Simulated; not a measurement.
# EuMg: which moments are parallel?

EuMg, orthorhombic, space group Pmma (No. 51). Collinear spins, PBEsol+U. Red arrows stand for moments up, blue ones for moments down; the arrows' direction in space is only a way to draw them. Other atoms are drawn small. Thin lines mark a cell that repeats in the calculation.

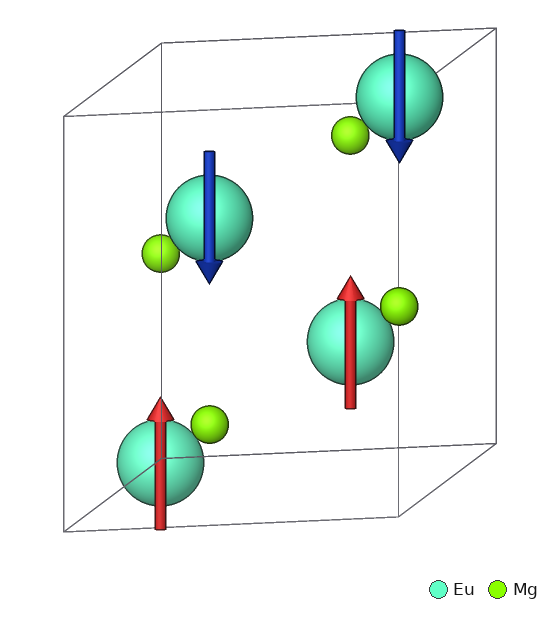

The Eu atoms carry 7.04 μB each, as the program attributes them to the atoms. Counted once each, as many moments point up as down, so the order is antiferromagnetic. Seen from any one Eu atom, both Eu at 3.99 Å are parallel; both Eu at 4.11 Å are antiparallel; both Eu at 4.29 Å are antiparallel. One run doesn't tell whether another order has a lower energy.

The run (SCF, PBEsol+U, spin-polarised, EuMg, 8 atoms, k-mesh 7×7×7, cutoff 420 eV) took 55 s on 4 threads of Arm Neoverse V1, shared host.
